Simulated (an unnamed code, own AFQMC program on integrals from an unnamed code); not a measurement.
# NHO (triplet): quantum Monte Carlo beside coupled cluster at angle O2–N1–H3 = 91.3°, cc-pVDZ, part 2 of 2

unnamed code, Gaussian basis, and an in-house AFQMC program on its integrals; all values are calculated; cc-pVDZ, frozen cores. Earlier steps stand in the parts before.

### Step 9. CCSDT(Q) on UHF

The input, in.yaml:

```yaml
crystal:
  periodic: [false, false, false]
  atoms:
    - {symbol: N, position_ang: [0.000000, -0.277738, 0.560930]}
    - {symbol: O, position_ang: [0.000000, 0.201744, -0.553349]}
    - {symbol: H, position_ang: [0.000000, 0.657198, 0.988632]}
basis:
  gaussian: {orbitals: cc-pVDZ}
magnetization: {spin_polarized: true, initial_magnetization: 2}
correlation: {method: ccsdt_q, electrons: outside_noble_gas}
```

Started as:

```bash
dft run in.yaml --threads 1 --pin off --events-out ev --progress --plain --max-ram 1382MiB
```

The program printed, cut to the lines that bear on the results:

```text
Functional definition: HF
  name "HF"
  cite "Fock, Z. Phys. 61, 126 (1930) doi:10.1007/BF01340294"
  parent pbe
[...]
578 factors; integrals over basis functions are off by at most 1.8e-7 eV
[...]
mean field -3531.76008525 eV, -129.7897892200 hartree, gradient 2.8e-6 eV, S^2 2.020517; 0 other end points of the search recorded, 0 dependent functions left out
2 core orbitals not correlated: weight in the atoms' cores, before any rotation towards them, 1.000 or more for the frozen orbitals, at most 0.000 for the correlated occupied ones
reference -3531.76008525 eV, -129.7897892200 hartree; 7, 5 occupied and 24, 26 virtual orbitals, 578 factors
second order -8.18231906 eV of doubles, -0.00000000 eV of singles
cycle   1  -8.40819339 eV  change   -2.3e-1 eV  update   8.9e-2
[...]
cycle  17  -9.08132345 eV  change    2.2e-7 eV  update   2.9e-7
perturbative correction -0.02923608 eV, -0.0010744061 hartree
Total energy: -3540.87064478 eV, -130.1245961074 hartree
```

Run time: 8.5 s. Hardware: 1 thread of Intel Xeon 6975P-C (Granite Rapids), shared host; peak memory 0.3 GiB.

From the report: ⟨S²⟩ of the determinant 2.021 (pure triplet: 2.00); correlation -9.1106 eV; T1 0.037; largest double amplitude 0.09.

### Step 10. Phaseless AFQMC, CISD trial on UHF

It reads the integrals that the CCSD(T) run on this determinant wrote.

Started as:

```bash
afqmc ham --method phaseless --trial cisd --walkers 60 --populations 1 --least-time 40 --time-step 0.005 --steps-per-block 50 --equilibration-blocks 28 --max-blocks 300 --target-error 0.00042 --factor-cut 1e-05 --start spin_pure --seed 1111 --release-times 0.24,0.51,0.99,1.62,2.4 --release-step 0.03 --release-every 4 --taylor-order 6
```

The program printed:

```text
orbitals 31  electrons 7 5  factors 237 of 311
reference energy -129.78978659 Eh
CCSD correlation -0.32453847 Eh in 11 cycles, weight of the determinant in the CISD state 0.8791
energy of the start -130.113415 Eh
 block  time / (1/Eh)  mean weight  energy / Eh
     1     0.250  0.9990  -130.113049
     2     0.500  1.0007  -130.115467
     3     0.750  0.9995  -130.125916
     4     1.000  1.0007  -130.129650
     5     1.250  1.0032  -130.125571
     6     1.500  0.9982  -130.130946
     7     1.750  1.0009  -130.123162
     8     2.000  0.9980  -130.131064
     9     2.250  1.0010  -130.125519
    10     2.500  1.0022  -130.129552
    17     4.250  0.9991  -130.129173
    25     6.250  1.0021  -130.117606
    33     8.250  1.0002  -130.151151
    41    10.250  0.9979  -130.125382
    49    12.250  0.9985  -130.126368
    57    14.250  1.0003  -130.126240
    65    16.250  1.0047  -130.124892
    73    18.250  1.0038  -130.128273
    81    20.250  0.9996  -130.127783
    89    22.250  0.9968  -130.118203
    97    24.250  1.0025  -130.129659
   105    26.250  0.9972  -130.127454
   113    28.250  0.9992  -130.122636
   121    30.250  1.0015  -130.123985
   129    32.250  0.9983  -130.124476
   137    34.250  1.0019  -130.128466
   145    36.250  1.0019  -130.123616
   153    38.250  1.0023  -130.125370
   161    40.250  0.9989  -130.121626
   169    42.250  0.9980  -130.123266
   177    44.250  1.0017  -130.129164
   185    46.250  1.0001  -130.128400
   193    48.250  1.0006  -130.116579
   201    50.250  0.9971  -130.120535
   209    52.250  0.9994  -130.118405
   217    54.250  1.0004  -130.139764
   225    56.250  0.9979  -130.120652
   233    58.250  1.0011  -130.118509
   241    60.250  0.9953  -130.131020
   249    62.250  1.0023  -130.120910
   257    64.250  0.9981  -130.119907
   265    66.250  1.0005  -130.128038
   273    68.250  0.9987  -130.112667
   281    70.250  0.9952  -130.124658
   289    72.250  0.9977  -130.122339
   297    74.250  1.0002  -130.125459
   305    76.250  0.9999  -130.127285
   313    78.250  1.0004  -130.130469
   321    80.250  0.9981  -130.123482
blocks merged  error / Eh  count
     1  0.000476  300
     2  0.000534  150
     4  0.000632  75
     8  0.000607  37
    16  0.000576  18
    32  0.000497  9
released: time / (1/Eh)  energy / Eh  error  mean overlap
  0.24  -130.123843  0.000724  1.0015
  0.51  -130.125195  0.000549  0.9975
  0.99  -130.124287  0.000581  0.9990
  1.62  -130.125031  0.000776  1.0036
  2.40  -130.123990  0.001056  0.9975
energy -130.123629 +/- 0.000607 Eh
```

Energy -3540.8443 ± 0.0165 eV. Caveats: constraint bias not in the error.

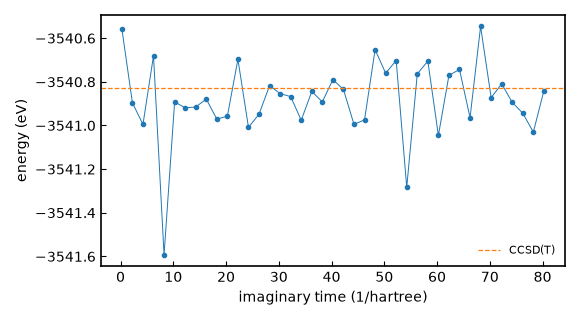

Block energies along the walk.

### Step 11. Phaseless AFQMC, single-determinant trial on UHF

It reads the integrals that the CCSD(T) run on this determinant wrote.

Started as:

```bash
afqmc ham --method phaseless --trial hf --walkers 120 --populations 1 --least-time 40 --time-step 0.005 --steps-per-block 20 --equilibration-blocks 112 --max-blocks 600 --target-error 0.00126 --factor-cut 1e-05 --start spin_pure --seed 348 --taylor-order 6
```

The program printed:

```text
orbitals 31  electrons 7 5  factors 237 of 311
reference energy -129.78978659 Eh
CCSD correlation -0.32453847 Eh in 11 cycles, weight of the determinant in the CISD state 0.8791
energy of the start -129.790322 Eh
 block  time / (1/Eh)  mean weight  energy / Eh
     1     0.100  1.0012  -129.896019
     2     0.200  1.0013  -129.949502
     3     0.300  1.0054  -130.013461
     4     0.400  1.0027  -130.036790
     5     0.500  1.0022  -130.052070
     6     0.600  1.0020  -130.057593
     7     0.700  1.0007  -130.063155
     8     0.800  1.0003  -130.097233
     9     0.900  1.0014  -130.097244
    10     1.000  1.0020  -130.098643
    18     1.800  1.0035  -130.102844
    35     3.500  1.0020  -130.108688
    52     5.200  1.0000  -130.144562
    69     6.900  1.0010  -130.077210
    86     8.600  1.0003  -130.123348
   103    10.300  0.9981  -130.083434
   120    12.000  0.9956  -130.111375
   137    13.700  0.9991  -130.127206
   154    15.400  1.0013  -130.114221
   171    17.100  1.0002  -130.077989
   188    18.800  0.9997  -130.111154
   205    20.500  1.0017  -130.225742
   222    22.200  0.9969  -130.073366
   239    23.900  1.0002  -130.089956
   256    25.600  0.9997  -130.167782
   273    27.300  1.0019  -130.115064
   290    29.000  1.0005  -130.126132
   307    30.700  1.0018  -130.103331
   324    32.400  1.0018  -130.136756
   341    34.100  0.9984  -130.175515
   358    35.800  1.0027  -130.148741
   375    37.500  0.9980  -130.100909
   392    39.200  0.9970  -130.109473
   409    40.900  0.9894  -130.082940
   426    42.600  0.9985  -130.170338
   443    44.300  1.0003  -130.194767
   460    46.000  0.9979  -130.113467
   477    47.700  1.0027  -130.151305
   494    49.400  0.9971  -130.120942
   511    51.100  0.9966  -130.122594
   528    52.800  0.9969  -130.111364
   545    54.500  0.9989  -130.150738
   562    56.200  0.9995  -130.126529
   579    57.900  1.0028  -130.157268
   596    59.600  0.9978  -130.099875
   613    61.300  1.0011  -130.098145
   630    63.000  1.0011  -130.122443
   647    64.700  1.0012  -130.095922
   664    66.400  1.0040  -130.164899
   681    68.100  1.0000  -130.131363
   698    69.800  0.9998  -130.115630
blocks merged  error / Eh  count
     1  0.001174  600
     2  0.001515  300
     4  0.001900  150
     8  0.002277  75
    16  0.002372  37
    32  0.002752  18
    64  0.002727  9
energy -130.123067 +/- 0.002752 Eh
```

Hardware: 1 thread of Intel Xeon 6975P-C (Granite Rapids), shared host.

Energy -3540.8290 ± 0.0749 eV. Caveats: constraint bias not in the error; error above the target.

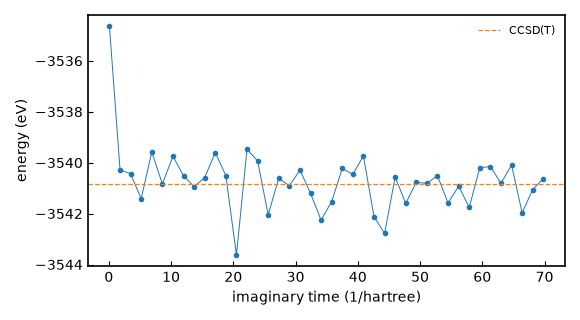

Block energies along the walk.

### Step 12. Free-projection AFQMC, CISD trial on UHF

It reads the integrals that the CCSD(T) run on this determinant wrote.

Started as:

```bash
afqmc ham --method free --trial cisd --walkers 60 --time-step 0.03 --max-blocks 80 --target-error 0.00042 --factor-cut 1e-05 --seed 8181 --times 0,0.21,0.42,0.81,1.2,1.8,2.4,3 --taylor-order 8
```

The program printed:

```text
orbitals 31  electrons 7 5  factors 237 of 311
reference energy -129.78978659 Eh
CCSD correlation -0.32453847 Eh in 11 cycles, weight of the determinant in the CISD state 0.8791
repeat  energy at the last time / Eh  error
    10  -130.123229  0.002688
    20  -130.124586  0.001861
    30  -130.123658  0.001731
    40  -130.123959  0.001526
    50  -130.124451  0.001448
    60  -130.124466  0.001279
    70  -130.124015  0.001169
    80  -130.124339  0.001083
time / (1/Eh)  energy / Eh  error  mean overlap
  0.00  -130.113993  0.000261  1.1367
  0.21  -130.120719  0.000345  1.1353
  0.42  -130.123168  0.000381  1.1340
  0.81  -130.123686  0.000376  1.1477
  1.20  -130.124422  0.000494  1.1407
  1.80  -130.125423  0.000635  1.1233
  2.40  -130.124104  0.000717  1.1426
  3.00  -130.124339  0.001083  1.1427
energy -130.124339 +/- 0.001083 Eh
```

Hardware: 1 thread of Intel Xeon 6975P-C (Granite Rapids), shared host.

Energy -3540.8636 ± 0.0295 eV. Caveats: remainder of the start not in the error; error above the target.

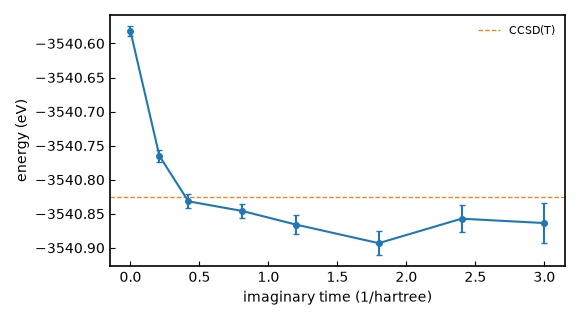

Energy against projection time, with error bars.

### Step 13. AFQMC on the ladder

On the UHF determinant, counted from CCSDT(Q) (a yardstick, not exact):

| level | energy (eV) | from CCSDT(Q) (kJ/mol) | statistical error (kJ/mol) |
| --- | --- | --- | --- |
| HF | -3531.7600 | +879.0 |  |
| MP2 | -3539.9423 | +89.6 |  |
| CCSD | -3540.5912 | +27.0 |  |
| CCSD(T) | -3540.8261 | +4.3 |  |
| CCSDT(Q) | -3540.8706 | 0.0 |  |
| Phaseless AFQMC, CISD trial, step 0.005, 60 walkers | -3540.8443 | +2.5 | 1.6 |
| Phaseless AFQMC, single-determinant trial, step 0.005, 120 walkers | -3540.8290 | +4.0 | 7.2 |
| Free-projection AFQMC, CISD trial, step 0.03, 60 walkers | -3540.8636 | +0.7 | 2.8 |

The functionals' totals stand on their own zeros and serve differences with other points: PBE -3545.911 eV; r2SCAN -3547.942 eV; PBE0 -3545.835 eV; B3LYP -3549.573 eV; wB97M-V -3548.434 eV; B2PLYP -3546.432 eV.

### Step 14. Outcome

This closing draws on all 2 parts.

| quantity | value |
| --- | --- |
| CCSD(T) on UHF from CCSDT(Q) | +4.3 kJ/mol |
| Phaseless AFQMC, CISD trial on UHF from CCSDT(Q) | +2.5 ± 1.6 kJ/mol |
| Phaseless AFQMC, single-determinant trial on UHF from CCSDT(Q) | +4.0 ± 7.2 kJ/mol |
| Free-projection AFQMC, CISD trial on UHF from CCSDT(Q) | +0.7 ± 2.8 kJ/mol |

In words: On UHF the phaseless walk with the CISD trial lies +2.5 kJ/mol from CCSDT(Q), within three error bars. Free projection has no constraint; at the last time it gives +0.7 ± 2.8 kJ/mol, and from a start that isn't spin pure other spins can mix in. Error bars are statistical and leave out the constraint, the time step and what remains of the start.
